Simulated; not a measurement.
## EuRe₂O₈: geometry relaxation (part 1 of 3)

System: EuRe₂O₈ (P-3, 11 atoms in the cell).
Method: DFT PBEsol, scalar-relativistic, plane waves, PAW, spin-polarised.

The structure derives from a Materials Project entry. Figures and captions count atoms from 1; the log counts them from 0 in places.

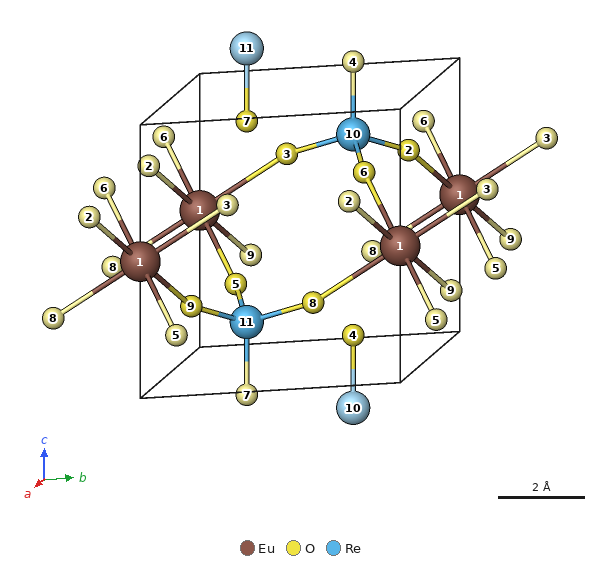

The structure as given in the input (ball-and-stick view of the cell of the calculation, seen slightly off an axis; neighbours outside the cell are drawn fainter; atoms are numbered from 1 in the order of the input). An atom can appear more than once, as a periodic image. Near neighbours in the periodic cell (some may lie outside the picture): Eu has 6 O at 2.48 Å; O has 1 Eu at 2.48 Å and 1 Re at 1.77 Å; O has 1 Re at 1.74 Å; Re has 4 O at 1.74 to 1.77 Å.

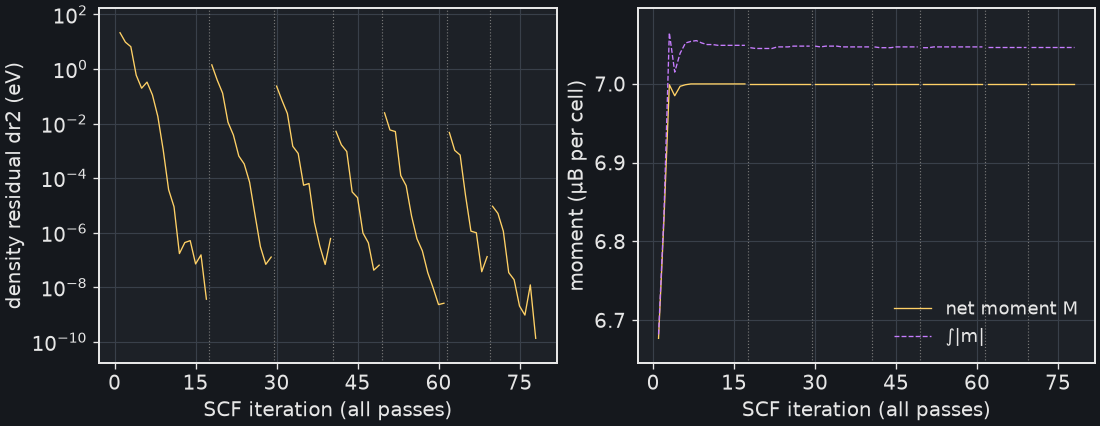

Convergence of the self-consistent field: density residual dr2 and magnetic moment against the SCF iteration. The dotted lines part the SCF passes of the relaxation: geometry steps, rejected trials and re-solves on a re-selected basis. The 7 passes take 8 to 17 iterations each, 78 in all. The net moment goes from 6.7 to 7.0 μB per cell.

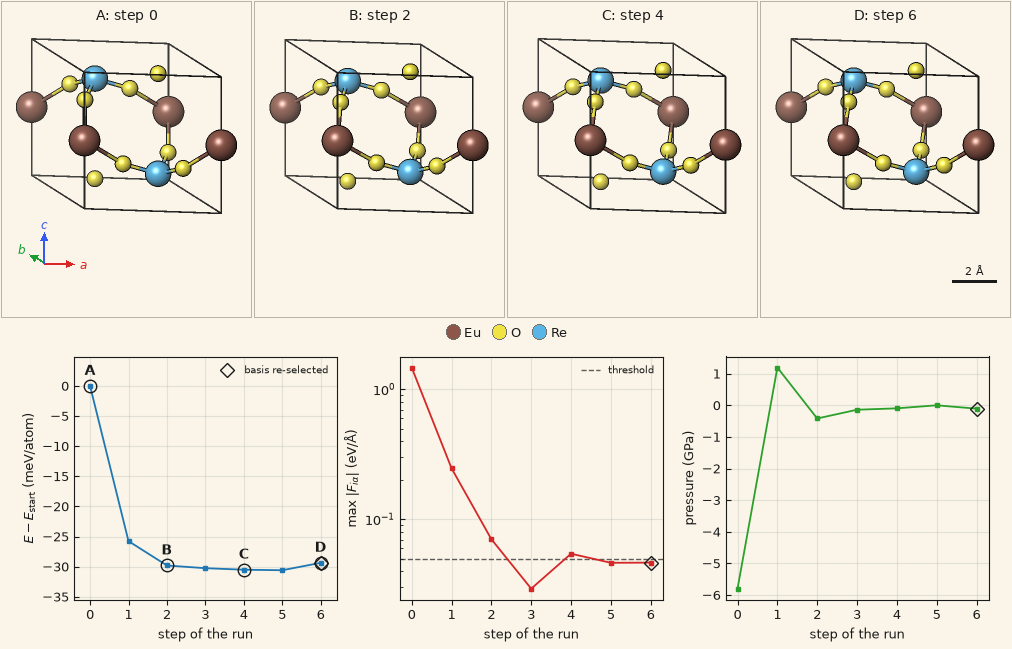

Frames of the relaxation (ball-and-stick view of the cell of the calculation, seen slightly off an axis) above the curves, on which the letters mark them (the first geometry is step 0 here and step 1 in the log).

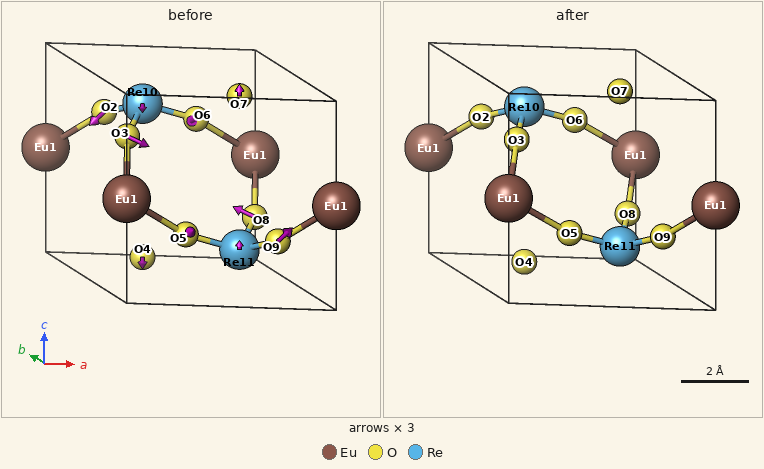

Before (left) and after (right) the relaxation, at one scale (ball-and-stick view of the cell of the calculation, seen slightly off an axis). The pink arrows give the displacements (without the part carried along by the change of the cell), magnified 3 times. Over 5 geometry steps the energy falls by 30.6 meV per atom. The largest force component goes from 1.5 to 0.046 eV/Å. The pressure goes from −5.80 to −0.10 GPa. The largest moves relative to the cell, 0.25 Å, are those of O2, O3, O5, O6, O8 and O9. By element the largest moves are O 0.25 Å, Re 0.10 Å. Eu stays in place. The volume changes by −2.3 %, with a = b 6.394 → 6.308 Å (−1.3 %), c 6.546 → 6.570 Å (+0.4 %). Distances before and after: Eu1–O2 2.484 → 2.384 Å, O4–Re10 1.740 → 1.715 Å, O2–Re10 1.769 → 1.746 Å. Among the angles that change: Eu1–O3–Re10 159.7° → 166.5°. The space group stays P-3 (No. 147). A last SCF at the same geometry on a re-selected plane-wave basis shifts the energy by +1.2 meV per atom. (Atoms are counted from 1 in the order of the input.)

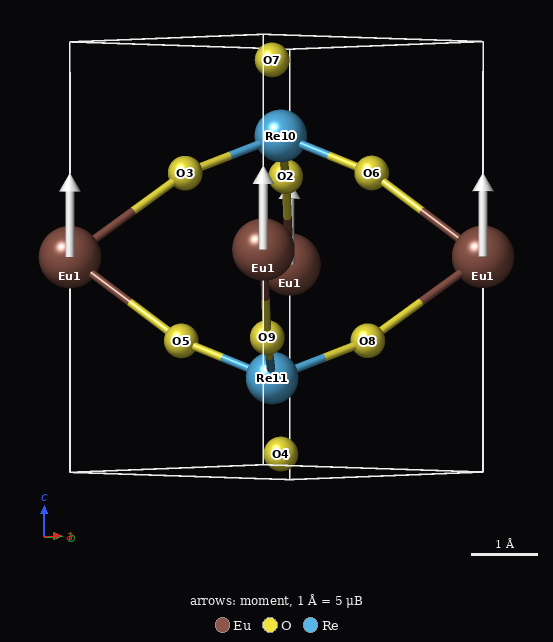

Magnetic moments of the sites as white arrows (ball-and-stick view of the cell of the calculation, seen at an oblique angle; atoms are numbered from 1 in the order of the input); small moments hardly show. The run is collinear, so the axis drawn is arbitrary. Site moments: Eu1 (6.45 μB). They are counted near the atoms and needn't add up to the moment of the cell.

The input and output of the run follow.

The input
```yaml
crystal:
  lattice:
    - [6.39353152, 0.0, 0.0]
    - [-3.19676576, 5.53696072, 0.0]
    - [0.0, 0.0, 6.54628503]
  atoms:
    - { symbol: Eu, position: [0.0, 0.0, 0.5], spin: 7.21 }
    - { symbol: O, position: [0.223111, 0.854661, 0.713007] }
    - { symbol: O, position: [0.145339, 0.36845, 0.713007] }
    - { symbol: O, position: [0.3333333333, 0.6666666667, 0.068106] }
    - { symbol: O, position: [0.36845, 0.223111, 0.286993] }
    - { symbol: O, position: [0.63155, 0.776889, 0.713007] }
    - { symbol: O, position: [0.6666666667, 0.3333333333, 0.931894] }
    - { symbol: O, position: [0.854661, 0.63155, 0.286993] }
    - { symbol: O, position: [0.776889, 0.145339, 0.286993] }
    - { symbol: Re, position: [0.3333333333, 0.6666666667, 0.802321] }
    - { symbol: Re, position: [0.6666666667, 0.3333333333, 0.197679] }
basis:
  ecutwfc: 420
kpoints:
  mp_grid: { grid: [6, 6, 4] }
hamiltonian:
  xc: pbesol
scf:
  occupations: { method: gaussian, width: 0.1 }
output:
  forces: true
  stress: true
  eigenvalues: true
  populations: true
  hubbard: { sites: [{ species: Eu, l: f }] }
magnetization:
  spin_polarized: true
relax:
  adjacent_minimum: "off"
  f_tol: 0.05
  max_steps: 80
  cell: { stress_tol: 0.5 }
```

Launched with:
```bash
dft run input.yaml --threads 8 --pin off --max-ram 14336MiB --backend cpu --events-out ev --progress --plain --runs-dir out
```

The program's output
```
Warning: where an SCF of this run starts from atoms to list the orders of its open shells, Eu (site 0, from 0) starts with 6.32 μB on its 4f shell and 0.68 μB on its 5d shell, in the place of the 7.21 μB that the deck gives it: its open shells can hold no more by Hund's first rule. To start from spheres of the given moment, type scf.initial_density.shell_occupations: []
Eu: projections on atomic orbitals take those of the free atom [Kr 4d10] 4f7 5s2 5p6 5d0 6s2, of charge +0.00 (hamiltonian.pseudopotentials.projection_atoms); the dataset's partial waves leave at most 1.0e-3 of an orbital's norm unspanned inside its sphere
Engine: dft, aarch64-unknown-linux-gnu
Pseudopotentials: kind: paw
Pseudopotential: Eu, paw, valence charge 17, recommended cutoff 420 eV (normal), Eu.paw
Pseudopotential: O, paw, valence charge 6, recommended cutoff 420 eV (normal), O.paw
Pseudopotential: Re, paw, valence charge 15, recommended cutoff 420 eV (normal), Re.paw
Functional definition: PBEsol
  exchange = pbesol_x
  correlation = pbesol_c
Crystal: 11 atoms, lattice volume = 231.743 Å³
Basis set: ecut = 420 eV, 4569 PW (Γ), exchange–correlation on 90×90×90 points (8 copies of the dense FFT grid, shifted against one another)
Bands: 63, of which v1, the nominal top of the filled ones, is band 48 counted from 1 (47 counted from 0)
Symmetry: 6 space group operations
Space group: P-3 (ITA 147), of the structure as read, at distance tolerance 6.1e-5 Å
Magnetic group: BNS 147.13 (UNI 1243), of the structure as read, at distance tolerance 6.1e-5 Å
k-points: 30 of 144
Non-local potential: Eu, projectors of the file, l = 0: 3, l = 1: 2, l = 2: 2, l = 3: 3
Non-local potential: O, projectors of the file, l = 0: 2, l = 1: 2, l = 2: 1
Non-local potential: Re, projectors of the file, l = 0: 3, l = 1: 2, l = 2: 2, l = 3: 1
PAW form: soft (Blöchl's): semilocal exchange-correlation on the pseudo side does not see the compensation charge
PAW frozen core: Eu, regenerated for the run's functional, and the local potential with it (the file was generated under x = pbe(κ = 0.804, μ = 0.2195149727645171), c = pbe(β = 0.06672455060314922))
PAW frozen core: O, regenerated for the run's functional, and the local potential with it (the file was generated under x = pbe(κ = 0.804, μ = 0.2195149727645171), c = pbe(β = 0.06672455060314922))
PAW frozen core: Re, regenerated for the run's functional, and the local potential with it (the file was generated under x = pbe(κ = 0.804, μ = 0.2195149727645171), c = pbe(β = 0.06672455060314922))
PAW one-centre angular grid: Eu, 590 points (default); XC on 64 Gauss nodes
PAW one-centre angular grid: O, 110 points (default); XC on 64 Gauss nodes
PAW one-centre angular grid: Re, 590 points (default); XC on 64 Gauss nodes
Initial density: superposition of atomic densities (chi_scale 0.1, normalization cell, long waves kept (reshape's long-wave potential 0.29 eV rms))
Starting moments: Σ|m| = 7.21 μB on 1 of 11 sites
Initial wavefunctions: pseudopotential atomic-orbital guess
Functional: x = pbesol(κ = 0.804, μ = 0.12345679012345678), c = pbesol(β = 0.046)
SCF iter   1: F=—  HF=-34632.125941 eV  |F-HF|=—  |Δ(HF+E_count)|=         —  Δρ=4.46e-2 (↑4.46e-2 ↓3.68e-2)  dr2=2.14e1  dr2_m=1.74e-1  M=6.677 μB ∫|m|=6.682 μB  β_m=0.30  ethr=3.10e-3  ⟨swp⟩=5.5  Hψ=14061  notcnv=0  defer=34
Mixer restart at iter 1: flushing history
preconditioner: auto → none  [metal: Δε(μ)=0.015 eV  Ē_g=12.201 eV  σ=0.100 eV  W_gap=0.09  n_scr=58 (ndim 8)  ℏωp=21.4 eV  f_vac=0.177  D(μ)=12.60/eV (n_scr^D=120)  sad-step TF]
SCF iter   2: F=—  HF=-34629.136064 eV  |F-HF|=—  |Δ(HF+E_count)|=    2.99e0  Δρ=2.42e-2 (↑2.42e-2 ↓2.19e-2)  dr2=9.64e0  dr2_m=6.89e-2  M=6.827 μB ∫|m|=6.834 μB  β_m=0.44  ethr=3.10e-3  ⟨swp⟩=3.0  Hψ=7330  notcnv=0  defer=304
SCF iter   3: F=—  HF=-34626.803106 eV  |F-HF|=—  |Δ(HF+E_count)|=    2.33e0  Δρ=2.69e-2 (↑2.69e-2 ↓1.89e-2)  dr2=6.59e0  dr2_m=3.03e-1  M=6.999 μB ∫|m|=7.065 μB  β_m=0.38  ethr=3.10e-3  ⟨swp⟩=5.2  Hψ=8363  notcnv=0  defer=343
SCF iter   4: F=—  HF=-34626.508651 eV  |F-HF|=—  |Δ(HF+E_count)|=   2.94e-1  Δρ=1.18e-2 (↑1.18e-2 ↓1.04e-2)  dr2=5.93e-1  dr2_m=5.26e-2  M=6.985 μB ∫|m|=7.015 μB  β_m=0.41  ethr=3.10e-3  ⟨swp⟩=4.0  Hψ=7362  notcnv=0  defer=332
SCF iter   5: F=—  HF=-34626.692034 eV  |F-HF|=—  |Δ(HF+E_count)|=   1.83e-1  Δρ=9.71e-3 (↑9.71e-3 ↓4.38e-3)  dr2=1.98e-1  dr2_m=5.98e-2  M=6.997 μB ∫|m|=7.039 μB  β_m=0.51  ethr=6.24e-4  ⟨swp⟩=3.4  Hψ=5848  notcnv=0  defer=330
SCF iter   6: F=—  HF=-34627.107433 eV  |F-HF|=—  |Δ(HF+E_count)|=   4.15e-1  Δρ=7.68e-3 (↑7.68e-3 ↓4.96e-3)  dr2=3.31e-1  dr2_m=2.31e-2  M=6.999 μB ∫|m|=7.052 μB  β_m=0.46  ethr=2.09e-4  ⟨swp⟩=3.4  Hψ=7018  notcnv=0  defer=334
SCF iter   7: F=—  HF=-34627.251942 eV  |F-HF|=—  |Δ(HF+E_count)|=   1.45e-1  Δρ=3.88e-3 (↑3.88e-3 ↓3.07e-3)  dr2=1.13e-1  dr2_m=4.27e-3  M=7.000 μB ∫|m|=7.054 μB  β_m=0.45  ethr=2.09e-4  ⟨swp⟩=3.3  Hψ=7681  notcnv=0  defer=312
SCF iter   8: F=—  HF=-34627.286753 eV  |F-HF|=—  |Δ(HF+E_count)|=   3.48e-2  Δρ=2.38e-3 (↑2.38e-3 ↓9.13e-4)  dr2=1.84e-2  dr2_m=3.23e-3  M=7.000 μB ∫|m|=7.055 μB  β_m=0.62  ethr=1.19e-4  ⟨swp⟩=1.9  Hψ=5854  notcnv=0  defer=312
SCF iter   9: F=—  HF=-34627.316238 eV  |F-HF|=—  |Δ(HF+E_count)|=   2.95e-2  Δρ=7.64e-4 (↑7.64e-4 ↓2.09e-4)  dr2=1.08e-3  dr2_m=3.70e-4  M=7.000 μB ∫|m|=7.052 μB  β_m=0.70  ethr=1.94e-5  ⟨swp⟩=2.1  Hψ=6832  notcnv=0  defer=312
SCF iter  10: F=—  HF=-34627.319846 eV  |F-HF|=—  |Δ(HF+E_count)|=   3.61e-3  Δρ=7.73e-5 (↑7.73e-5 ↓5.31e-5)  dr2=3.78e-5  dr2_m=5.02e-6  M=7.000 μB ∫|m|=7.050 μB  β_m=0.62  ethr=1.13e-6  ⟨swp⟩=2.9  Hψ=6689  notcnv=0  defer=312
SCF iter  11: F=—  HF=-34627.319398 eV  |F-HF|=—  |Δ(HF+E_count)|=   4.48e-4  Δρ=5.16e-5 (↑5.16e-5 ↓4.04e-5)  dr2=8.96e-6  dr2_m=2.56e-6  M=7.000 μB ∫|m|=7.050 μB  β_m=0.59  ethr=3.98e-8  ⟨swp⟩=2.0  Hψ=6599  notcnv=0  defer=312
SCF iter  12: F=—  HF=-34627.319413 eV  |F-HF|=—  |Δ(HF+E_count)|=   1.47e-5  Δρ=1.72e-5 (↑1.72e-5 ↓1.67e-5)  dr2=1.72e-7  dr2_m=5.58e-7  M=7.000 μB ∫|m|=7.049 μB  β_m=0.78  ethr=9.43e-9  ⟨swp⟩=2.1  Hψ=6175  notcnv=0  defer=312
SCF iter  13: F=—  HF=-34627.319414 eV  |F-HF|=—  |Δ(HF+E_count)|=   9.10e-7  Δρ=8.33e-6 (↑8.33e-6 ↓2.41e-6)  dr2=4.35e-7  dr2_m=2.57e-8  M=7.000 μB ∫|m|=7.049 μB  β_m=0.67  ethr=1.81e-10  ⟨swp⟩=3.0  Hψ=7292  notcnv=0  defer=312
SCF iter  14: F=—  HF=-34627.319414 eV  |F-HF|=—  |Δ(HF+E_count)|=   1.16e-8  Δρ=7.77e-6 (↑4.56e-6 ↓7.77e-6)  dr2=5.12e-7  dr2_m=1.46e-8  M=7.000 μB ∫|m|=7.049 μB  β_m=0.50  ethr=1.81e-10  ⟨swp⟩=2.0  Hψ=6540  notcnv=0  defer=312
SCF iter  15: F=—  HF=-34627.319414 eV  |F-HF|=—  |Δ(HF+E_count)|=   4.19e-8  Δρ=3.05e-6 (↑1.90e-6 ↓3.05e-6)  dr2=7.17e-8  dr2_m=4.15e-9  M=7.000 μB ∫|m|=7.049 μB  β_m=0.73  ethr=1.81e-10  ⟨swp⟩=2.0  Hψ=5016  notcnv=0  defer=312
SCF iter  16: F=—  HF=-34627.319414 eV  |F-HF|=—  |Δ(HF+E_count)|=   1.68e-8  Δρ=7.10e-6 (↑7.10e-6 ↓8.97e-7)  dr2=1.54e-7  dr2_m=2.67e-8  M=7.000 μB ∫|m|=7.049 μB  β_m=0.57  ethr=7.55e-11  ⟨swp⟩=2.0  Hψ=5493  notcnv=0  defer=312
SCF iter  17: F=-34627.319414 eV  HF=-34627.319414 eV  |F-HF|=3.67e-9  |Δ(HF+E_count)|=   9.32e-9  Δρ=1.13e-6 (↑1.13e-6 ↓1.89e-7)  dr2=3.65e-9  dr2_m=7.21e-10  M=7.000 μB ∫|m|=7.049 μB  ethr=7.55e-11  ⟨swp⟩=12.0  Hψ=16072  notcnv=0
SCF 1 converged in 17 iterations: F = -34627.319414 eV  dr2 = 3.65e-9
  greatest PAW one-centre occupation: 1.000 electrons in one spin orbital (limit 2), on the Eu atom at site 0 (counted from 0), in its partial waves of l = 0
```

The PBEsol cell relaxation behind this (11 atoms in its input) took 70 s on 8 threads of Arm Neoverse V2, with a peak memory of 1.4 GiB. The host was shared with other jobs. The program was a development build.
